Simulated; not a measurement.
Two G0W0 runs on BiOBr (P4/nmm).

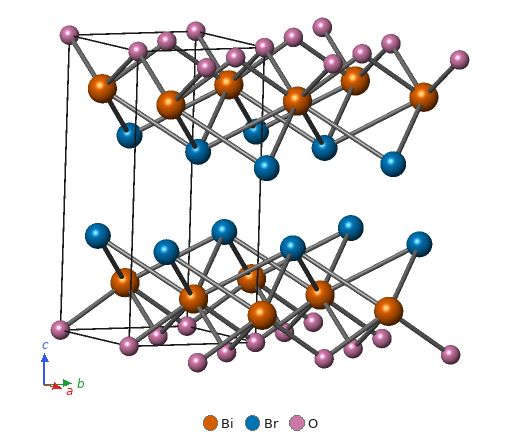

The structure (bismuth orange, bromine blue, oxygen pink). 2×2×1 cells are drawn. Some periodic images of atoms are drawn too.

The database entry behind the starting cell differs from later determinations by our own check (0.1 to 0.3 % short, probably kX units), so it need not match the best structure at ambient conditions.

The structure is tetragonal, space group P4/nmm (No. 129). The conventional cell has a = 3.916 Å, b = 3.916 Å, c = 8.077 Å, α = 90.00°, β = 90.00°, γ = 90.00°. Nearest to Bi lie 4 O at 2.32 Å and 4 Br at 3.18 Å. Nearest to Br lie 4 Bi at 3.18 Å. O has 4 Bi at 2.32 Å nearest. Farther neighbours and most contacts between anions are not listed.

```xyz
6
Lattice="3.9160 0.0000 0.0000 0.0000 3.9160 0.0000 0.0000 0.0000 8.0770" Properties=species:S:1:pos:R:3 pbc="T T T"
Bi    0.0000    1.9580    1.2439
Bi    1.9580    0.0000    6.8331
Br    0.0000    1.9580    5.2743
Br    1.9580    0.0000    2.8027
O     0.0000    0.0000    0.0000
O     1.9580    1.9580    0.0000
```

The cell and positions come from the Crystallography Open Database and are kept as given unless a step says otherwise. Spin-orbit coupling is left out unless a run names it. PAW set soft_2, made with PBE.

The first (start LDA, 4×4×2 mesh, 1111 empty bands, screening to 250 eV; 1 × NVIDIA H100 80GB HBM3 (shared by 3 runs) with 3 threads of AMD EPYC 7R13 (Zen 3), shared host) gave, on its mesh: starting gap 2.16 eV, G0W0 gap 3.29 eV, RPA ε∞ (mean) 6.87, 57 s.

The second changes empty bands from 1111 to 516 and screening cutoff (eV) from 250.0 to 150. What does it give?

It gave: starting gap 2.16 eV, G0W0 gap 3.20 eV, RPA ε∞ (mean) 6.89, 15 s. The G0W0 gap moves by −0.09 eV, +0.00 eV from the start and −0.09 eV from the correction. Σc changes by +0.18 eV at the valence top and +0.10 eV at the conduction bottom, and Σx − Vxc between them by +0.00 eV.

Limits: not at the basis limit; no spin-orbit coupling; coarse k mesh.

[Paths, hosts, dates, memory and timing lines, banners, echoed tables and standing remarks are left out of the program output.]

[Logs are printed without paths, hosts, clocks, repeated set-up lines and the standing remarks that a program may print on its own settings, such as how far it seeks lower states.]

[Runs of the session that timed out or met a known fault of the program may be left out.]

[Cells called generated may have been cut or substituted from an entry of the Crystallography Open Database or the Materials Project.]

[Hosts, paths, dates, database ids (printed as entryN), source tags and the programs' standing remarks are cut or masked in the printed files.]
